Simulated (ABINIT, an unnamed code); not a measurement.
## AlP (F-43m): Raman and infrared activity

Wanted: vibrational spectra of AlP (F-43m) from linear and non-linear response.

Main program and level: ABINIT 10.8.3; DFT LDA, scalar-relativistic, plane waves, HGH norm-conserving pseudopotentials.

The database entry behind the starting cell differs from later determinations by our own check (0.1 to 0.3 % short, probably kX units), so it need not match the best structure at ambient conditions.

## (1) The starting structure

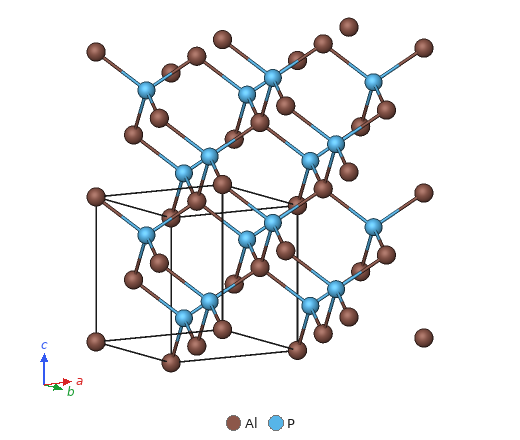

The starting structure, seen from a free direction (aluminium brown, phosphorus blue). 2×1×2 cells are drawn. This picture shows the conventional cell, with its axes. Bonds to atoms that aren't drawn are left out. Some periodic images of atoms are drawn too.

## (2) Relaxing the cell and atoms

The harmonic expansion needs vanishing forces, and a free crystal bears no stress, so cell and atoms are brought to rest. Stress is more sensitive to the basis than forces are: the last 3 Ha under the cutoff are smoothed with ecutsm, and the cutoff is raised above that of the later runs.

The starting cell comes from a relaxation made beforehand in the unnamed code (LDA, PseudoDojo NC).

The input, relax.abi:

```
# relaxation
ionmov 2
optcell 2
dilatmx 1.08
ntime 40
tolmxf 1.0d-05
tolvrs 1.0d-14
prtwf 0
prtden 0
chksymtnons 0

# basis, mesh and filling
ecut 31.0
ecutsm 3.0
ixc 7
ngkpt 8 8 8
nshiftk 1
shiftk 0.0 0.0 0.0
istwfk *1
occopt 1
nband 4
nstep 100
diemac 9.0
prtebands 0
prtgsr 0

# cell and atoms
acell 7.251135353 7.251135353 7.251135353
rprim 
    0.0 0.7071067812 0.7071067812
    0.7071067812 0.0 0.7071067812
    0.7071067812 0.7071067812 0.0
ntypat 2
znucl 13 15
natom 2
typat 1 2
xred 
    0.0 0.0 0.0
    0.25 0.25 0.25
pp_dirpath "./pseudo"
pseudos "Al.hgh, P.hgh"
```

Run with:

```bash
$ OMP_NUM_THREADS=1 mpirun -n 2 abinit relax.abi > relax.log
```

Numbers of over 12 decimals in the logs are rounded to 6 here.

relax.abo, the main output file:

```text
[banners, grids, parts of the stress and lines that vanish by symmetry left out]
- input  file    -> relax.abi
- output file    -> relax.abo
- root for input  files -> relaxi
[...]
Symmetries : space group F-4 3 m (#216); Bravais cF (face-center cubic)
[...]
mpw =        2826          nfft =       64000          nkpt =          29
[...]
== DATASET  1 ==================================================================
[...]
cutoff_energies: {ecut:  31.0, pawecutdg:  -1.0, }
[...]
Exchange-correlation functional for the present dataset will be:
  LDA: Perdew-Wang 92 LSD fit to Ceperley-Alder data - ixc=7
[...]
ETOT  1  -8.723365    -8.723E+00 1.117E-02 3.186E+02
 ETOT  2  -8.764901    -4.154E-02 4.629E-06 2.532E+01
 ETOT  3  -8.768701    -3.800E-03 4.183E-05 4.574E-01
 ETOT  4  -8.768736    -3.490E-05 2.729E-07 3.445E-03
 ETOT  5  -8.768736    -1.617E-07 2.547E-09 5.640E-05
[...]
At SCF step   11       vres2   =  4.77E-17 < tolvrs=  1.00E-14 =>converged.
[...]
sigma(1 1)=  1.92327945E-05  sigma(3 2)=  0.00000000E+00
  sigma(2 2)=  1.92327945E-05  sigma(3 1)=  0.00000000E+00
  sigma(3 3)=  1.92327945E-05  sigma(2 1)=  0.00000000E+00
[...]
convergence: {deltae:  0.000E+00, res2:  4.772E-17, residm:  1.187E-19, diffor: null, }
etotal    :  -8.76873611E+00
[...]
ETOT  1  -8.768743    -8.769E+00 8.596E-08 9.992E-03
[...]
At SCF step    8       vres2   =  3.97E-15 < tolvrs=  1.00E-14 =>converged.
[...]
sigma(1 1)=  1.41089504E-05  sigma(3 2)=  0.00000000E+00
  sigma(2 2)=  1.41089504E-05  sigma(3 1)=  0.00000000E+00
  sigma(3 3)=  1.41089504E-05  sigma(2 1)=  0.00000000E+00
[...]
convergence: {deltae: -1.563E-13, res2:  3.971E-15, residm:  8.040E-19, diffor: null, }
etotal    :  -8.76874388E+00
[...]
ETOT  1  -8.768744    -8.769E+00 2.905E-05 7.437E-02
[...]
At SCF step    9       vres2   =  9.32E-17 < tolvrs=  1.00E-14 =>converged.
[...]
sigma(1 1)= -1.09773633E-07  sigma(3 2)=  0.00000000E+00
  sigma(2 2)= -1.09773633E-07  sigma(3 1)=  0.00000000E+00
  sigma(3 3)= -1.09773633E-07  sigma(2 1)=  0.00000000E+00
[...]
convergence: {deltae:  2.469E-13, res2:  9.319E-17, residm:  1.182E-19, diffor: null, }
etotal    :  -8.76875283E+00
[...]
ETOT  1  -8.768753    -8.769E+00 4.593E-12 4.401E-06
[...]
ETOT  6  -8.768753    -2.345E-13 2.102E-19 3.003E-14
 ETOT  7  -8.768753     1.243E-14 1.112E-20 3.532E-16
 At SCF step    7       vres2   =  3.53E-16 < tolvrs=  1.00E-14 =>converged.
[...]
sigma(1 1)=  6.13677766E-10  sigma(3 2)=  0.00000000E+00
  sigma(2 2)=  6.13677766E-10  sigma(3 1)=  0.00000000E+00
  sigma(3 3)=  6.13677766E-10  sigma(2 1)=  0.00000000E+00
[...]
convergence: {deltae:  1.243E-14, res2:  3.532E-16, residm:  1.112E-20, diffor: null, }
etotal    :  -8.76875283E+00
[...]
At Broyd/MD step   4, gradients are converged :
[...]
sigma(1 1)=  6.13677766E-10  sigma(3 2)=  0.00000000E+00
  sigma(2 2)=  6.13677766E-10  sigma(3 1)=  0.00000000E+00
  sigma(3 3)=  6.13677766E-10  sigma(2 1)=  0.00000000E+00
[...]
- sigma(1 1)=  1.80550232E-05  sigma(3 2)=  0.00000000E+00
- sigma(2 2)=  1.80550232E-05  sigma(3 1)=  0.00000000E+00
- sigma(3 3)=  1.80550232E-05  sigma(2 1)=  0.00000000E+00
[...]
fcart     -0.0000000000E+00 -0.0000000000E+00 -0.0000000000E+00
           strten      6.1367776551E-10  6.1367776572E-10  6.1367776572E-10
================================================================================

[key lines of the parts left out:]
pressure_GPa:  -1.8055E-05
Total energy (etotal) [Ha]= -8.76875283215630E+00
```

Run time: 34 s. Hardware: 2 MPI ranks of Intel Xeon at 2.70GHz, shared host.

Relaxation path:

```csv
step,energy less that of the first step (eV),largest force (eV/Å),volume (Å³)
1,0.0000,0.0000,39.95
2,-0.0002,0.0000,39.88
3,-0.0005,0.0000,39.69
4,-0.0005,0.0000,39.69
```

```csv
"conventional cell, symmetrised",before,after,change
a (Å),5.427,5.415,-0.2 %
b (Å),5.427,5.415,-0.2 %
c (Å),5.427,5.415,-0.2 %
volume (Å³/atom),19.97,19.85,-0.6 %
```

The relaxed structure:

```cif
data_structure
_symmetry_space_group_name_H-M 'P 1'
_symmetry_Int_Tables_number 1
_cell_length_a 3.8289
_cell_length_b 3.8289
_cell_length_c 3.8289
_cell_angle_alpha 60.000
_cell_angle_beta 60.000
_cell_angle_gamma 60.000
_cell_volume 39.69
loop_
_atom_site_label
_atom_site_type_symbol
_atom_site_fract_x
_atom_site_fract_y
_atom_site_fract_z
_atom_site_occupancy
Al1 Al 0.00000 0.00000 0.00000 1
P2 P 0.25000 0.25000 0.25000 1
```

Numbers from this step:

```yaml
volume_per_atom: 19.85 Å³
pressure: -1.81e-5 GPa
```

The volume changes by -0.6 % from the cell with which this run began.

## (3) Ground state

First-order wavefunctions inherit every error of the ground state, hence the very tight tolvrs. The mesh is shifted off Γ, since shifted meshes converge sums over the zone faster.

The input, gs.abi:

```
# ground state
tolvrs 1.0d-16
prtden 1
prtwf 1

# basis, mesh and filling
ecut 24.0
ixc 7
ngkpt 6 6 6
nshiftk 4
shiftk 
    0.5 0.5 0.5
    0.5 0.0 0.0
    0.0 0.5 0.0
    0.0 0.0 0.5
istwfk *1
occopt 1
nband 4
nstep 100
diemac 9.0
prtebands 0
prtgsr 0

# cell and atoms
acell 7.235593547 7.235593547 7.235593547
rprim 
    0.0 0.7071067812 0.7071067812
    0.7071067812 0.0 0.7071067812
    0.7071067812 0.7071067812 0.0
ntypat 2
znucl 13 15
natom 2
typat 1 2
xred 
    0.0 0.0 0.0
    0.25 0.25 0.25
pp_dirpath "./pseudo"
pseudos "Al.hgh, P.hgh"
```

Run with:

```bash
$ OMP_NUM_THREADS=1 mpirun -n 2 abinit gs.abi > gs.log
```

gs.abo, the main output file:

```text
[banners, grids, parts of the stress and lines that vanish by symmetry left out]
- input  file    -> gs.abi
- output file    -> gs.abo
- root for input  files -> gsi
[...]
Symmetries : space group F-4 3 m (#216); Bravais cF (face-center cubic)
[...]
mpw =        1515          nfft =       32768          nkpt =          28
[...]
== DATASET  1 ==================================================================
[...]
cutoff_energies: {ecut:  24.0, pawecutdg:  -1.0, }
[...]
Exchange-correlation functional for the present dataset will be:
  LDA: Perdew-Wang 92 LSD fit to Ceperley-Alder data - ixc=7
[...]
ETOT  1  -8.723445    -8.723E+00 2.448E-02 1.616E+02
 ETOT  2  -8.765020    -4.157E-02 1.667E-06 1.196E+01
 ETOT  3  -8.768514    -3.494E-03 3.743E-05 2.280E-01
 ETOT  4  -8.768549    -3.497E-05 2.779E-07 1.842E-03
 ETOT  5  -8.768549    -1.778E-07 2.392E-09 2.774E-05
[...]
ETOT 10  -8.768549    -2.913E-13 5.297E-18 3.064E-14
 ETOT 11  -8.768549    -6.217E-14 1.398E-19 7.343E-17
 At SCF step   11       vres2   =  7.34E-17 < tolvrs=  1.00E-16 =>converged.
[...]
sigma(1 1)=  3.97328555E-06  sigma(3 2)=  0.00000000E+00
  sigma(2 2)=  3.97328555E-06  sigma(3 1)=  0.00000000E+00
  sigma(3 3)=  3.97328555E-06  sigma(2 1)=  0.00000000E+00
[...]
convergence: {deltae: -6.217E-14, res2:  7.343E-17, residm:  1.398E-19, diffor: null, }
etotal    :  -8.76854945E+00
[...]
sigma(1 1)=  3.97328555E-06  sigma(3 2)=  0.00000000E+00
  sigma(2 2)=  3.97328555E-06  sigma(3 1)=  0.00000000E+00
  sigma(3 3)=  3.97328555E-06  sigma(2 1)=  0.00000000E+00
[...]
- sigma(1 1)=  1.16898097E-01  sigma(3 2)=  0.00000000E+00
- sigma(2 2)=  1.16898097E-01  sigma(3 1)=  0.00000000E+00
- sigma(3 3)=  1.16898097E-01  sigma(2 1)=  0.00000000E+00
[...]
fcart     -0.0000000000E+00 -0.0000000000E+00 -0.0000000000E+00
           strten      3.9732855479E-06  3.9732855479E-06  3.9732855479E-06
================================================================================

[key lines of the parts left out:]
pressure_GPa:  -1.1690E-01
```

Wall time 5.4 s (2 MPI ranks).

This step gave:

```
pressure : -0.1169 GPa
```

The cell stands at -0.12 GPa: the relaxation ran with a smoothed and higher cutoff and on another k mesh.

## (4) Empty bands

Empty bands on the ground state's density check that the gap assumed so far is there in this cell.

The input, gap.abi:

```
# empty bands on the ground state's density
iscf -2
getden_filepath "gso_DEN"
tolwfr 1.0d-12
nbdbuf 2
prtwf 0

# basis, mesh and filling
ecut 24.0
ixc 7
ngkpt 8 8 8
nshiftk 1
shiftk 0.0 0.0 0.0
istwfk *1
occopt 1
nband 8
nstep 100
diemac 9.0
prtebands 0
prtgsr 0

# cell and atoms
acell 7.235593547 7.235593547 7.235593547
rprim 
    0.0 0.7071067812 0.7071067812
    0.7071067812 0.0 0.7071067812
    0.7071067812 0.7071067812 0.0
ntypat 2
znucl 13 15
natom 2
typat 1 2
xred 
    0.0 0.0 0.0
    0.25 0.25 0.25
pp_dirpath "./pseudo"
pseudos "Al.hgh, P.hgh"
```

Run with:

```bash
$ OMP_NUM_THREADS=1 mpirun -n 2 abinit gap.abi > gap.log
```

gap.abo, the main output file:

```text
[banners, grids, parts of the stress and lines that vanish by symmetry left out]
- input  file    -> gap.abi
- output file    -> gap.abo
- root for input  files -> gapi
[...]
Symmetries : space group F-4 3 m (#216); Bravais cF (face-center cubic)
[...]
mpw =        1540          nfft =       32768          nkpt =          29
[...]
== DATASET  1 ==================================================================
[...]
cutoff_energies: {ecut:  24.0, pawecutdg:  -1.0, }
[...]
Exchange-correlation functional for the present dataset will be:
  LDA: Perdew-Wang 92 LSD fit to Ceperley-Alder data - ixc=7
[...]
-outvars: echo values of variables after computation
            acell      7.2355935470E+00  7.2355935470E+00  7.2355935470E+00 Bohr
================================================================================
```

It took 4.4 s on 2 MPI ranks; 8.1 s of CPU time.

This step gave:

```
gap on the k-mesh : 1.421 eV
```

In this cell the gap on the mesh is 1.4 eV, indirect (smallest direct 3.3 eV), so fixed occupations hold.

## (5) Linear response at Γ

The derivative of the wavefunctions by k comes first, since the response to a field is built on it; then the field and the displacements that symmetry doesn't supply are solved at q = 0. By the 2n+1 theorem the first-order wavefunctions also give third derivatives: Raman tensors and the non-linear susceptibility.

It reads the wavefunctions written in step 3.

The input, dfpt_gamma.abi:

```
ndtset 3

# common to the responses
getwfk_filepath "gso_WFK"
kptopt 2
nqpt 1
qpt 0.0 0.0 0.0
asr 0
chneut 0

# d/dk
rfelfd1 2
rfdir1 1 1 1
iscf1 -3
tolwfr1 1.0d-20

# displacements, field
rfphon2 1
rfatpol2 1 2
rfdir2 1 1 1
rfelfd2 3
getddk2 1
tolvrs2 1.0d-10
prepanl2 1
prtden2 1

# third order
optdriver3 5
getden_filepath3 "gso_DEN"
get1den3 2
get1wf3 2
getddk3 1
d3e_pert1_elfd3 1
d3e_pert1_phon3 1
d3e_pert1_atpol3 1 2
d3e_pert1_dir3 1 1 1
d3e_pert2_elfd3 1
d3e_pert2_dir3 1 1 1
d3e_pert3_elfd3 1
d3e_pert3_dir3 1 1 1
usepead3 1
tolvrs3 1.0d-10

# basis, mesh and filling
ecut 24.0
ixc 7
ngkpt 6 6 6
nshiftk 4
shiftk 
    0.5 0.5 0.5
    0.5 0.0 0.0
    0.0 0.5 0.0
    0.0 0.0 0.5
istwfk *1
occopt 1
nband 4
nstep 100
diemac 9.0
prtebands 0
prtgsr 0

# cell and atoms
acell 7.235593547 7.235593547 7.235593547
rprim 
    0.0 0.7071067812 0.7071067812
    0.7071067812 0.0 0.7071067812
    0.7071067812 0.7071067812 0.0
ntypat 2
znucl 13 15
natom 2
typat 1 2
xred 
    0.0 0.0 0.0
    0.25 0.25 0.25
pp_dirpath "./pseudo"
pseudos "Al.hgh, P.hgh"
```

Run with:

```bash
$ OMP_NUM_THREADS=1 mpirun -n 2 abinit dfpt_gamma.abi > dfpt_gamma.log
```

dfpt_gamma.abo, the main output file:

```text
[banners, grids, parts of the stress and lines that vanish by symmetry left out]
- input  file    -> dfpt_gamma.abi
- output file    -> dfpt_gamma.abo
- root for input  files -> dfpt_gammai
[...]
DATASET    1 : space group F-4 3 m (#216); Bravais cF (face-center cubic)
[...]
nfft =       32768          nkpt =         432
[...]
DATASET    2 : space group F-4 3 m (#216); Bravais cF (face-center cubic)
[...]
nfft =       32768          nkpt =         432
[...]
DATASET    3 : space group F-4 3 m (#216); Bravais cF (face-center cubic)
[...]
mpw =        1515          nfft =       32768          nkpt =         432
[...]
== DATASET  1 ==================================================================
[...]
cutoff_energies: {ecut:  24.0, pawecutdg:  -1.0, }
[...]
Exchange-correlation functional for the present dataset will be:
  LDA: Perdew-Wang 92 LSD fit to Ceperley-Alder data - ixc=7
[...]
- 15.00000   5.00000     10605                znucl, zion, pspdat
[...]
Perturbation : derivative vs k along direction   1
[...]
-ETOT  1  -8.516073     -8.516E+00 1.089E-01 0.000E+00
 ETOT  2  -8.526650     -1.058E-02 3.369E-04 0.000E+00
 ETOT  3  -8.526686     -3.567E-05 1.494E-06 0.000E+00
 ETOT  4  -8.526686     -1.390E-07 8.603E-09 0.000E+00
 ETOT  5  -8.526686     -5.890E-10 4.845E-11 0.000E+00
[...]
At SCF step   10   max residual=  9.94E-21 < tolwfr=  1.00E-20 =>converged.
[...]
Perturbation : derivative vs k along direction   2
[...]
-ETOT  1  -8.516073     -8.516E+00 1.089E-01 0.000E+00
[...]
At SCF step   10   max residual=  9.94E-21 < tolwfr=  1.00E-20 =>converged.
[...]
Perturbation : derivative vs k along direction   3
[...]
-ETOT  1  -8.516073     -8.516E+00 1.089E-01 0.000E+00
[...]
At SCF step   10   max residual=  9.94E-21 < tolwfr=  1.00E-20 =>converged.
[...]
1        1       3.1137944887    0.0000000000
     1        2       1.5568972443    0.0000000000
     1        3       1.5568972443   -0.0000000000
     2        1       1.5568972443    0.0000000000
     2        2       3.1137944887   -0.0000000000
     2        3       1.5568972444   -0.0000000000
     3        1       1.5568972443   -0.0000000000
     3        2       1.5568972444   -0.0000000000
     3        3       3.1137944887   -0.0000000000
[...]
== DATASET  2 ==================================================================
[...]
cutoff_energies: {ecut:  24.0, pawecutdg:  -1.0, }
[...]
Exchange-correlation functional for the present dataset will be:
  LDA: Perdew-Wang 92 LSD fit to Ceperley-Alder data - ixc=7
[...]
Perturbation : displacement of atom   1   along direction   1
[...]
-ETOT  1   6.928955     -2.472E+01 8.917E-02 3.795E+03
[...]
At SCF step    9       vres2   =  1.93E-12 < tolvrs=  1.00E-10 =>converged.
[...]
Perturbation : displacement of atom   2   along direction   1
[...]
-ETOT  1   48.267843953518     -1.276E+02 7.989E-01 8.524E+04
[...]
At SCF step    9       vres2   =  3.17E-11 < tolvrs=  1.00E-10 =>converged.
[...]
Perturbation : homogeneous electric field along direction   1
[...]
-ETOT  1  -163.48701010402     -1.635E+02 5.993E+00 2.607E+04
[...]
At SCF step   10       vres2   =  1.58E-12 < tolvrs=  1.00E-10 =>converged.
[...]
Perturbation : homogeneous electric field along direction   2
[...]
-ETOT  1  -163.48701010323     -1.635E+02 5.993E+00 2.607E+04
[...]
At SCF step   10       vres2   =  1.58E-12 < tolvrs=  1.00E-10 =>converged.
[...]
Perturbation : homogeneous electric field along direction   3
[...]
-ETOT  1  -163.48701010244     -1.635E+02 5.993E+00 2.607E+04
[...]
ETOT  9  -176.61791635609     -7.958E-12 1.114E-14 1.322E-10
 ETOT 10  -176.61791635609      3.411E-13 1.618E-16 1.578E-12
 At SCF step   10       vres2   =  1.58E-12 < tolvrs=  1.00E-10 =>converged.
[...]
Dielectric tensor, in cartesian coordinates,
[...]
1    4   1    4         8.3254525599        -0.0000000000
   1    4   2    4        -0.0000000000        -0.0000000000
   1    4   3    4        -0.0000000000        -0.0000000000
   2    4   1    4        -0.0000000000        -0.0000000000
   2    4   2    4         8.3254525599        -0.0000000000
   2    4   3    4         0.0000000000        -0.0000000000
   3    4   1    4        -0.0000000000        -0.0000000000
   3    4   2    4        -0.0000000000        -0.0000000000
   3    4   3    4         8.3254525599        -0.0000000000
  Effective charges, in cartesian coordinates,
[...]
1    1   1    4         2.2107917591         0.0000000000
   2    1   1    4         0.0000000000         0.0000000000
   3    1   1    4        -0.0000000000         0.0000000000
   1    2   1    4        -2.2137449638         0.0000000000
   2    2   1    4         0.0000000000         0.0000000000
[...]
Effective charges, in cartesian coordinates,
[...]
2    4   1    2         0.0000000000         0.0000000000
   3    4   1    2         0.0000000000         0.0000000000
   1    4   2    2        -0.0000000000         0.0000000000
   2    4   2    2        -2.2137449852         0.0000000000
   3    4   2    2        -0.0000000000         0.0000000000
   1    4   3    2         0.0000000000         0.0000000000
   2    4   3    2         0.0000000000         0.0000000000
   3    4   3    2        -2.2137449852         0.0000000000
  Phonon wavevector (reduced coordinates) :  0.00000  0.00000  0.00000
 Phonon energies in Hartree :
[...]
Phonon frequencies in cm-1    :
-  1.124957E+00  1.124957E+00  1.124957E+00  4.389011E+02  4.389011E+02
-  4.389011E+02
  Phonon at Gamma, with non-analyticity in the
[...]
Phonon energies in Hartree :
[...]
Phonon frequencies in cm-1    :
-  1.124957E+00  1.124957E+00  1.132657E+00  4.389011E+02  4.389011E+02
-  4.931194E+02
  Phonon at Gamma, with non-analyticity in the
[...]
Phonon energies in Hartree :
[...]
Phonon frequencies in cm-1    :
-  1.124957E+00  1.124957E+00  1.132657E+00  4.389011E+02  4.389011E+02
-  4.931194E+02
  Phonon at Gamma, with non-analyticity in the
[...]
Phonon energies in Hartree :
[...]
Phonon frequencies in cm-1    :
-  1.124957E+00  1.124957E+00  1.132657E+00  4.389011E+02  4.389011E+02
-  4.931194E+02
[...]
== DATASET  3 ==================================================================
[...]
cutoff_energies: {ecut:  24.0, pawecutdg:  -1.0, }
[...]
Exchange-correlation functional for the present dataset will be:
  LDA: Perdew-Wang 92 LSD fit to Ceperley-Alder data - ixc=7
[...]
j1 : displacement of atom   1 along direction   1
[...]
j1 : displacement of atom   2 along direction   1
[...]
j2 : displacement of atom   1 along direction   1
[...]
j2 : displacement of atom   2 along direction   1
[...]
j2 : displacement of atom   1 along direction   1
[...]
j2 : displacement of atom   2 along direction   1
[...]
1          1        0.000000000       -0.000000000       -0.000000000
[...]
1          2       -0.000000000        0.000000000       -0.062505854
[...]
1          3        0.000000000       -0.062505854        0.000000000
[...]
2          1       -0.000000000       -0.000000000       -0.000000000
[...]
2          2        0.000000000       -0.000000000        0.062350362
[...]
2          3       -0.000000000        0.062350362       -0.000000000
[...]
strten2     0.0000000000E+00  0.0000000000E+00  0.0000000000E+00
           strten3     0.0000000000E+00  0.0000000000E+00  0.0000000000E+00
================================================================================
```

Wall time 6.1 min (2 MPI ranks); 12 min of CPU time.

Numbers from this step:

```yaml
miss_of_the_charge_sum_rule: 0.002953 e
largest_acoustic_frequency_at_the_zone_centre_before_the_sum_rule: 1.12 cm⁻¹
highest_optical_zone_centre_mode_no_lo_to_term: 438.9 cm⁻¹
lowest_optical_zone_centre_mode: 438.9 cm⁻¹
mean_high_frequency_dielectric_constant: 8.325
largest_born_charge_in_size_third_of_the_trace: 2.214 e
```

Born charge (rows field, columns displacement), before the sum rule (e), principal values of the symmetric part by kind of site:

```csv
atom,atoms with these values,low,middle,high,mean
Al1,1,2.21,2.21,2.21,2.21
P2,1,-2.21,-2.21,-2.21,-2.21
```

In full for Al1:

```
2.21 0.00 0.00
0.00 2.21 0.00
0.00 0.00 2.21
```

High-frequency dielectric tensor:

```
8.33 0.00 0.00
0.00 8.33 0.00
0.00 0.00 8.33
```

The acoustic modes at Γ come out as far as 1.1 cm⁻¹ from zero, where they should vanish, a small numerical error; the Born charges miss their sum rule by 0.0030 e, which is good.

(Continued in part 2 of 3.)

[Host names and launcher messages were left out of these logs when they were recorded.]

[Logs are printed without paths, hosts, clocks, repeated set-up lines and the standing remarks that a program may print on its own settings, such as how far it seeks lower states.]

[Hosts, paths, dates, database ids (printed as entryN), source tags and the programs' standing remarks are cut or masked in the printed files.]
